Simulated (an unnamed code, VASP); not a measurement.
**AgBr in two plane-wave programs**

Wanted: the spread between two codes on one cell, functional and k mesh. The cell comes out of the VASP series on this material, whose earlier steps may have relaxed, scaled or displaced it; both programs get it as it stands.

Main program and level: unnamed code; plane waves, with VASP 6.6.1 beside it; band structure at LDA, single point at LDA and band structure at LDA, spin-orbit coupling.

**1. The starting structure**

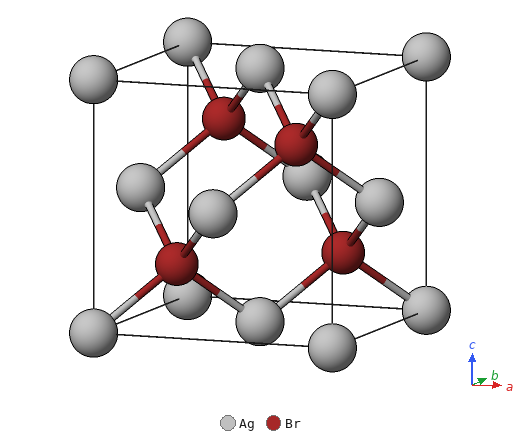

The starting structure, seen slightly off an axis (silver light grey, bromine red). This picture shows the conventional cell, with its axes. Bonds to atoms that aren't drawn are left out. Some periodic images of atoms are drawn too.

**2. VASP: band structure, LDA**

The same path points are solved in both programs, so levels can be compared one by one.

Lines of VASP's logs that name or quote its potential files are left out.

INCAR reads:

```
SYSTEM = AgBr
PREC = Accurate
ENCUT = 400
EDIFF = 1E-06
NELM = 100
ISMEAR = 0
SIGMA = 0.02
LREAL = .FALSE.
ALGO = Normal
GGA = CA
NBANDS = 21
LASPH = .TRUE.
LORBIT = 11
LWAVE = .FALSE.
LCHARG = .FALSE.
KPAR = 4
ISIF = 2
```

POSCAR reads:

```
AgBr
1.0
    0.0000000000      3.1198960000      3.1198960000
    3.1198960000      0.0000000000      3.1198960000
    3.1198960000      3.1198960000      0.0000000000
Ag Br
1 1
Direct
    0.0000000000      0.0000000000      0.0000000000
    0.7500000000      0.7500000000      0.7500000000
```

KPOINTS reads:

```
Automatic mesh
0
Gamma
12 12 12
0 0 0
```

KPOINTS_OPT reads:

```
Line mode
24
Line-mode
Reciprocal
  0.00000000   0.00000000   0.00000000 GAMMA
  0.50000000   0.00000000   0.50000000 X

  0.50000000   0.00000000   0.50000000 X
  0.50000000   0.25000000   0.75000000 W

  0.50000000   0.25000000   0.75000000 W
  0.37500000   0.37500000   0.75000000 K

  0.37500000   0.37500000   0.75000000 K
  0.00000000   0.00000000   0.00000000 GAMMA

  0.00000000   0.00000000   0.00000000 GAMMA
  0.50000000   0.50000000   0.50000000 L

  0.50000000   0.50000000   0.50000000 L
  0.62500000   0.25000000   0.62500000 U

  0.62500000   0.25000000   0.62500000 U
  0.50000000   0.25000000   0.75000000 W

  0.50000000   0.25000000   0.75000000 W
  0.50000000   0.50000000   0.50000000 L

  0.50000000   0.50000000   0.50000000 L
  0.37500000   0.37500000   0.75000000 K

  0.62500000   0.25000000   0.62500000 U
  0.50000000   0.00000000   0.50000000 X
```

The projector-augmented-wave data sets are Ag and Br (LDA family, release 64).

The run is started by

```bash
$ mpirun -np 4 vasp_std
```

Numbers of over 12 decimals in the logs are rounded to 6 here.

Output:

```text
[banner, memory and clock lines left out]
running    4 mpi-ranks, on    1 nodes
 distrk:  each k-point on    1 cores,    4 groups
 distr:  one band on    1 cores,    1 groups

 POSCAR found type information on POSCAR AgBr
 POSCAR found :  2 types and       2 ions
 LDA part: xc-table for (Slater(with rela. corr.)+CA(PZ))
 , standard interpolation
 POSCAR, INCAR and KPOINTS ok, starting setup
 FFT: planning ... GRIDC
 FFT: planning ... GRID_SOFT
 FFT: planning ... GRID
 WAVECAR not read
 entering main loop
       N       E                     dE             d eps       ncg     rms          rms(c)
DAV:   1     0.833927736580E+02    0.83393E+02   -0.66665E+03  3192   0.590E+02
DAV:   2    -0.288287537405E+01   -0.86276E+02   -0.79816E+02  3473   0.157E+02
DAV:   3    -0.636390477790E+01   -0.34810E+01   -0.34583E+01  3605   0.314E+01
DAV:   4    -0.638923718239E+01   -0.25332E-01   -0.25329E-01  3394   0.289E+00
DAV:   5    -0.638955173698E+01   -0.31455E-03   -0.31455E-03  3659   0.325E-01    0.516E+00
DAV:   6    -0.628776180832E+01    0.10179E+00   -0.13290E-01  3327   0.477E+00    0.375E+00
DAV:   7    -0.628107697569E+01    0.66848E-02   -0.30617E-02  3589   0.907E-01    0.153E+00
DAV:   8    -0.627943092663E+01    0.16460E-02   -0.20925E-03  3484   0.333E-01    0.195E-01
DAV:   9    -0.627935543812E+01    0.75489E-04   -0.23219E-04  3537   0.150E-01    0.355E-02
DAV:  10    -0.627936068026E+01   -0.52421E-05   -0.95388E-06  3512   0.343E-02    0.147E-02
DAV:  11    -0.627936408610E+01   -0.34058E-05   -0.44846E-06  3460   0.111E-02    0.411E-03
DAV:  12    -0.627936394558E+01    0.14052E-06   -0.17792E-07  2110   0.354E-03
   1 F= -.62793639E+01 E0= -.62793639E+01  d E =-.204911E-40
 Start KPOINTS_OPT (optional k-point list driver)
k-point batch [1-72\240]
       N       E                     dE             ncg
DAV:   1     0.310970229967E+04   -0.28127E+05     3088
DAV:   2    -0.321267436554E+04   -0.63224E+04     3490
DAV:   3    -0.346535170302E+04   -0.25268E+03     3618
DAV:   4    -0.346722725618E+04   -0.18756E+01     3510
DAV:   5    -0.346725260862E+04   -0.25352E-01     3713
DAV:   6    -0.346725316746E+04   -0.55883E-03     3570
DAV:   7    -0.346725318182E+04   -0.14362E-04     3659
DAV:   8    -0.346725318219E+04   -0.37300E-06     2575
[...]
k-point batch [217-240\240]
       N       E                     dE             ncg
DAV:   1     0.244545656652E+05   -0.11508E+05     1056
DAV:   2     0.224259982476E+05   -0.20286E+04     1144
DAV:   3     0.223496159915E+05   -0.76382E+02     1211
DAV:   4     0.223490500280E+05   -0.56596E+00     1153
DAV:   5     0.223490423400E+05   -0.76880E-02     1224
DAV:   6     0.223490421719E+05   -0.16811E-03     1168
DAV:   7     0.223490421676E+05   -0.43143E-05     1179
DAV:   8     0.223490421674E+05   -0.12137E-06      880
```

OUTCAR, selected parts (step 2):

```text
ion  position               nearest neighbor table
   1  0.000  0.000  0.000-   2 2.70   2 2.70   2 2.70   2 2.70
   2  0.750  0.750  0.750-   1 2.70   1 2.70   1 2.70   1 2.70

  LATTYP: Found a face centered cubic cell.
 ALAT       =     6.2397920000

 Subroutine GETGRP returns: Found 24 space group operations
 (whereof 24 operations were pure point group operations)

The static configuration has the point symmetry T_d .

 Found     72 irreducible k-points:

   k-points           NKPTS =     72   k-points in BZ     NKDIM =     72   number of bands    NBANDS=     21

   dimension x,y,z NGX =    30 NGY =   30 NGZ =   30
   dimension x,y,z NGXF=    60 NGYF=   60 NGZF=   60

   ENCUT  =  400.0 eV  29.40 Ry    5.42 a.u.   7.20  7.20  7.20*2*pi/ulx,y,z

   NELECT =      18.0000    total number of electrons

 k-points in reciprocal lattice and weights: Automatic mesh
   0.00000000  0.00000000  0.00000000       0.001
   0.08333333  0.00000000  0.00000000       0.005
   0.16666667  0.00000000  0.00000000       0.005
   0.25000000  0.00000000  0.00000000       0.005
   0.33333333  0.00000000  0.00000000       0.005
   0.41666667  0.00000000  0.00000000       0.005
   0.50000000  0.00000000  0.00000000       0.002
   0.08333333  0.08333333  0.00000000       0.003
   0.16666667  0.08333333  0.00000000       0.014
[...]
-0.33333333  0.50000000  0.16666667       0.007
  -0.25000000  0.50000000  0.25000000       0.003

 average (electrostatic) potential at core
       1 -76.1352       2 -70.1136

 E-fermi :   1.4010

 k-point     1 :       0.0000    0.0000    0.0000
  band No.  band energies     occupation
    ...
      5      -1.2432      2.00000
      6      -1.2432      2.00000
      7       1.2189      2.00000
      8       1.2189      2.00000
      9       1.2189      2.00000
     10       2.0315      0.00000
     11       8.2798      0.00000
     12       8.2798      0.00000
     13       8.2798      0.00000
     14      12.0540      0.00000
    ...

 k-point     2 :       0.0833    0.0000    0.0000
  band No.  band energies     occupation
    ...
      5      -1.2455      2.00000
      6      -1.2455      2.00000
      7       0.8999      2.00000
      8       1.1790      2.00000
      9       1.1790      2.00000
     10       2.3812      0.00000
     11       8.0659      0.00000
     12       8.3519      0.00000
     13       8.3519      0.00000
     14      12.4177      0.00000
    ...

 k-point     3 :       0.1667    0.0000    0.0000
  band No.  band energies     occupation
    ...
      5      -1.2484      2.00000
      6      -1.2484      2.00000
      7       0.3756      2.00000
      8       1.0698      2.00000
      9       1.0698      2.00000
     10       2.9754      0.00000
     11       7.6792      0.00000
     12       8.5237      0.00000
     13       8.5237      0.00000
     14      12.1027      0.00000
    ...

  Total       -1.3815859     -1.3815859     -1.3815859      0.0000000      0.0000000     -0.0000000
  in kB      -36.4450141    -36.4450141    -36.4450141      0.0000000      0.0000000     -0.0000000
  external PRESSURE =     -36.4450141 kB  Pullay stress =       0.0000000 kB

  energy-cutoff  :      400.00
  volume of cell :       60.74
      direct lattice vectors                 reciprocal lattice vectors
     0.000000000  3.119896000  3.119896000    -0.160261752  0.160261752  0.160261752
     3.119896000  0.000000000  3.119896000     0.160261752 -0.160261752  0.160261752
     3.119896000  3.119896000  0.000000000     0.160261752  0.160261752 -0.160261752

 POSITION                                       TOTAL-FORCE (eV/Angst)
 -----------------------------------------------------------------------------------
      0.00000      0.00000      0.00000        -0.000000     -0.000000     -0.000000
      4.67984      4.67984      4.67984         0.000000      0.000000      0.000000
 -----------------------------------------------------------------------------------
    total drift:                               -0.000000     -0.000000     -0.000000

  FREE ENERGIE OF THE ION-ELECTRON SYSTEM (eV)
  ---------------------------------------------------
  free  energy   TOTEN  =        -6.2793639456 eV

  energy  without entropy=       -6.2793639456  energy(sigma->0) =       -6.27936395

 total charge
# of ion       s       p       d       tot
------------------------------------------
    1        0.265   0.191   9.318   9.775
    2        1.607   3.177   0.030   4.815
--------------------------------------------------
tot          1.873   3.368   9.348  14.589

[... 3 further parts left out ...]
```

The run ends at a pressure of -3.64 GPa.

**3. The unnamed code: band structure, LDA**

The unnamed code runs on its default PAW (the set named soft_2) files.

The same cell, functional (in two slightly different forms), mesh and smearing now go to the unnamed code, which takes its cutoff from its data sets.

input.yaml reads:

```yaml
crystal:
  lattice:
    - [0.0, 3.119896, 3.119896]
    - [3.119896, 0.0, 3.119896]
    - [3.119896, 3.119896, 0.0]
  atoms:
    - { symbol: Ag, position: [0.0, 0.0, 0.0] }
    - { symbol: Br, position: [0.75, 0.75, 0.75] }
hamiltonian:
  xc: lda
  pseudopotentials: { kind: paw }
kpoints:
  mp_grid: { grid: [12, 12, 12] }
  band_path:
    path:
      - [0.0, 0.0, 0.0]
      - [0.17391, 0.0, 0.17391]
      - [0.34783, 0.0, 0.34783]
      - [0.5, 0.0, 0.5]
      - [0.5, 0.08696, 0.58696]
      - [0.5, 0.18478, 0.68478]
      - [0.49457, 0.25543, 0.75]
      - [0.45109, 0.29891, 0.75]
      - [0.40761, 0.34239, 0.75]
      - [0.34239, 0.34239, 0.68478]
      - [0.21196, 0.21196, 0.42391]
      - [0.08152, 0.08152, 0.16304]
      - [0.04348, 0.04348, 0.04348]
      - [0.23913, 0.23913, 0.23913]
      - [0.41304, 0.41304, 0.41304]
      - [0.5163, 0.46739, 0.5163]
      - [0.55978, 0.38043, 0.55978]
      - [0.6087, 0.28261, 0.6087]
      - [0.60326, 0.25, 0.64674]
      - [0.55978, 0.25, 0.69022]
      - [0.5163, 0.25, 0.7337]
      - [0.5, 0.30435, 0.69565]
      - [0.5, 0.3913, 0.6087]
      - [0.5, 0.47826, 0.52174]
      - [0.47283, 0.47283, 0.55435]
      - [0.42391, 0.42391, 0.65217]
      - [0.38043, 0.38043, 0.73913]
      - [0.59239, 0.18478, 0.59239]
      - [0.54891, 0.09783, 0.54891]
      - [0.5, 0.0, 0.5]
    npoints: 1
scf:
  occupations: { method: gaussian, width: 0.02 }
  n_extra_bands: 7
output:
  forces: true
  stress: true
  eigenvalues: true
  write_density: true
  write_potential: true
  elf: true
  volumetric_format: npy
```

The run is started by

```bash
$ dft run input.yaml --threads 2 --pin off --max-ram 4608MiB --backend cpu --events-out ev --progress --plain --runs-dir out
```

Output:

```text
scf.n_extra_bands = 7 over 13 filled bands (N_el = 26.0): the run solves 20 bands
Engine: dft, aarch64-unknown-linux-gnu
Pseudopotentials: kind: paw
Pseudopotential: Ag, paw, valence charge 19, recommended cutoff 420 eV (normal), Ag.paw
Pseudopotential: Br, paw, valence charge 7, recommended cutoff 420 eV (normal), Br.paw
Functional definition: SPW92
  exchange = slater_x
  correlation = pw_c
Crystal: 2 atoms, lattice volume = 60.737 Å³
Basis set: ecut = 420 eV, 1243 PW (Γ)
Bands: 20, of which v1, the nominal top of the filled ones, is band 13 counted from 1 (12 counted from 0)
Symmetry: 24 space group operations
Space group: F-43m (ITA 216), of the structure as read, at distance tolerance 3.9e-5 Å
k-points: 72 of 1728 (time reversal used)
Non-local potential: Ag, projectors of the file, l = 0: 3, l = 1: 2, l = 2: 2, l = 3: 1
Non-local potential: Br, projectors of the file, l = 0: 2, l = 1: 2, l = 2: 2
PAW form: soft (Blöchl's): semilocal exchange-correlation on the pseudo side does not see the compensation charge
PAW frozen core: Ag, regenerated for the run's functional, and the local potential with it (the file was generated under x = pbe(κ = 0.804, μ = 0.219515), c = pbe(β = 0.066725))
PAW frozen core: Br, regenerated for the run's functional, and the local potential with it (the file was generated under x = pbe(κ = 0.804, μ = 0.219515), c = pbe(β = 0.066725))
PAW one-centre angular grid: Ag, 590 points (default); XC on 64 Gauss nodes
PAW one-centre angular grid: Br, 110 points (default); XC on 64 Gauss nodes
Initial density: superposition of atomic densities (neutral atoms: chi_scale 0, normalization atom), corrected by the library's trained network
Initial wavefunctions: pseudopotential atomic-orbital guess
Functional: x = slater, c = lda
SCF iter   1: F=—  HF=-10152.346052 eV  |F-HF|=—  |Δ(HF+E_count)|=         —  Δρ=7.95e-3  dr2=3.40e-2  ethr=1.77e-3  ⟨swp⟩=5.4  Hψ=7011  notcnv=0
preconditioner: auto → none  [insulator: Δε(μ)=0.676 eV  Ē_g=12.316 eV  σ=0.020 eV  W_gap=1.00  n_scr=14 (ndim 8)  ℏωp=20.2 eV  f_vac=0.194  D(μ)=0.00/eV (n_scr^D=0)  ε∞_Penn≈3.7]
SCF iter   2: F=—  HF=-10152.339987 eV  |F-HF|=—  |Δ(HF+E_count)|=   6.06e-3  Δρ=3.96e-3  dr2=6.35e-3  ethr=1.31e-4  ⟨swp⟩=2.5  Hψ=3078  notcnv=0  defer=173
SCF iter   3: F=—  HF=-10152.338268 eV  |F-HF|=—  |Δ(HF+E_count)|=   1.72e-3  Δρ=1.63e-3  dr2=8.31e-4  ethr=2.44e-5  ⟨swp⟩=2.7  Hψ=2385  notcnv=0  defer=173
SCF iter   4: F=—  HF=-10152.338092 eV  |F-HF|=—  |Δ(HF+E_count)|=   1.77e-4  Δρ=4.66e-4  dr2=9.67e-5  ethr=3.20e-6  ⟨swp⟩=2.4  Hψ=1758  notcnv=0  defer=173
SCF iter   5: F=—  HF=-10152.338065 eV  |F-HF|=—  |Δ(HF+E_count)|=   2.70e-5  Δρ=5.19e-5  dr2=9.24e-7  ethr=3.72e-7  ⟨swp⟩=1.6  Hψ=1627  notcnv=0  defer=173
SCF iter   6: F=-10152.338065 eV  HF=-10152.338065 eV  |F-HF|=9.80e-9  |Δ(HF+E_count)|=   6.85e-9  Δρ=9.18e-6  dr2=3.39e-8  ethr=3.85e-10  ⟨swp⟩=14.2  Hψ=10874  notcnv=0
SCF 1 converged in 6 iterations: F = -10152.338065 eV  dr2 = 3.39e-8
  greatest PAW one-centre occupation: 1.002 electrons in one spin orbital (limit 2), on the Ag atom at site 0 (counted from 0), in its partial waves of l = 0
NSCF: frozen V_eff on 30 k-points
SCF converged after 6 iterations
Free energy (F): -10152.338065 eV
Harris-Foulkes:  -10152.338065 eV  (|F-HF|=9.80e-9)
Internal energy: -10152.338065 eV  (E = F + TS)
E sigma→0 (E₀):  -10152.338065 eV
Fermi energy:    5.028233 eV
--- Per-component energies (eV) ---
  E_band       = -448.670152
  E_kinetic    = 660.844570
  E_local      = -3862.984509  (includes V_loc(G=0)·N_el)
  E_nonlocal   = 161.130494
  E_hartree    = 1679.091654
  E_xc         = -442.209673
  E_vxc        = -336.040354  (∫ρ·V_xc dr)
  E_paw        = -5933.996033  (= ΣΔE_a)
  E_vpaw       = -429.814487  (= ΣTr[D̂ρ^β])
  E_aug_tail   = 0.000258  (compensation charges beyond the density's cutoff)
  E_ewald      = -2415.146144
  E_core_change = 0.931319  (= ΣΔE_core)
  E_smearing   = -0.000000  (= −TS)
  E_closure    = 0.000000  (closes the sum)
  Σ components = -10152.338065   (vs F -10152.338065, Δ=0.00e0)
--- Forces (eV/Å), atoms counted from 1 ---
  atom   1  Ag    -0.00000000     0.00000000    -0.00000000
  atom   2  Br     0.00000000    -0.00000000     0.00000000
  max |Σ_I F_I| component: 1.83e-16 eV/Å
--- Stress (GPa, compression-positive) ---
       -3.546497       0.000000      -0.000000
       -0.000000      -3.546497       0.000000
       -0.000000       0.000000      -3.546497
  P = ⅓ Tr σ = -3.5465 GPa (-35.465 kbar)
--- Band table (eV; the first three rows and the last of 72) ---
  k-point 0: bands = [... 9 lower, 2.1842, 4.6346, 4.6346, 4.6346, 5.4213, 11.7042, 11.7042, 11.7042, ... 3 higher]
  k-point 1: bands = [... 9 lower, 2.1821, 4.3131, 4.5949, 4.5949, 5.7745, 11.4869, 11.7762, 11.7762, ... 3 higher]
  k-point 2: bands = [... 9 lower, 2.1792, 3.7903, 4.4860, 4.4860, 6.3695, 11.0954, 11.9480, 11.9480, ... 3 higher]
  k-point 71: bands = [... 9 lower, 2.3948, 2.4786, 2.7181, 3.4019, 9.7014, 10.2598, 11.5740, 12.5308, ... 3 higher]
```

It took 6.9 s on 2 threads of Arm Neoverse V1, shared host; peak memory 0.38 GiB.

Reading the cycles: dr2 is the Hartree energy of the density residual (eV), the measure of convergence; HF is the Harris–Foulkes estimate of the energy, which meets the free energy F at convergence.

**4. Comparison**

Known differences besides the PAW data sets themselves: the two LDA forms differ slightly; the data sets hold 26 valence electrons in the unnamed code (default PAW (the set named soft_2) files) and 18 in VASP; the cutoff is 420 eV in the unnamed code and 400 eV in VASP; the unnamed code makes its cores anew for this functional, VASP keeps those of its LDA data sets. Total energies have different zeros and are not compared.

Both answers:

```
                     quantity  unnamed  VASP  difference
               pressure (GPa)   -3.55  -3.64       +0.10
gap over the path points (eV)   0.787  0.813      -0.026
```

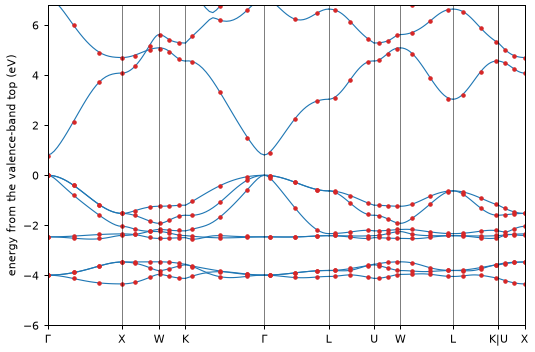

Bands from VASP (lines) and levels from the unnamed code (dots). Dots without a line are higher empty bands that the VASP plot leaves out.

Levels at points of the path, from each program's valence-band top (eV; 4 filled, then empty):

```
k (reciprocal lattice)                                 unnamed                                    VASP
     0.000 0.000 0.000     -2.45 0.00 0.00 0.00 0.79 7.07 7.07     -2.46 0.00 0.00 0.00 0.81 7.06 7.06
     0.174 0.000 0.174  -2.42 -0.80 -0.40 -0.40 2.13 5.99 7.62  -2.43 -0.80 -0.40 -0.40 2.16 5.99 7.61
     0.348 0.000 0.348  -2.36 -1.60 -1.17 -1.17 3.72 4.90 8.05  -2.37 -1.60 -1.18 -1.18 3.73 4.91 8.05
     0.500 0.000 0.500  -2.33 -2.04 -1.52 -1.52 4.08 4.69 8.23  -2.34 -2.04 -1.52 -1.52 4.08 4.71 8.23
     0.500 0.087 0.587  -2.35 -2.15 -1.60 -1.41 4.36 4.78 8.14  -2.37 -2.15 -1.61 -1.42 4.36 4.80 8.15
     0.500 0.185 0.685  -2.23 -2.23 -1.82 -1.26 5.00 5.19 7.53  -2.24 -2.24 -1.83 -1.27 5.03 5.19 7.53
     0.495 0.255 0.750  -2.24 -2.16 -1.91 -1.23 5.07 5.62 6.94  -2.25 -2.17 -1.92 -1.24 5.09 5.62 6.95
     0.451 0.299 0.750  -2.30 -2.19 -1.78 -1.22 4.92 5.42 7.27  -2.31 -2.20 -1.79 -1.23 4.95 5.42 7.27
     0.408 0.342 0.750  -2.38 -2.21 -1.63 -1.20 4.64 5.30 7.71  -2.39 -2.22 -1.64 -1.20 4.66 5.30 7.71
     0.342 0.342 0.685  -2.42 -2.14 -1.59 -1.04 4.53 5.55 7.43  -2.44 -2.15 -1.60 -1.04 4.54 5.56 7.44
```

Among the levels compared (up to four filled and three empty ones at each point), filled levels agree within 12 meV and empty ones within 26 meV. The unnamed code's pressure holds a Pulay correction of 0.02 GPa; VASP's holds none.

[end of part 1 of 2]

[Lines on the potential files, build, host, timing and source positions are cut from VASP's logs without a mark.]

[Logs are printed without paths, hosts, clocks, repeated set-up lines and the standing remarks that a program may print on its own settings, such as how far it seeks lower states.]

[Hosts, paths, dates, database ids (printed as entryN), source tags and the programs' standing remarks are cut or masked in the printed files.]
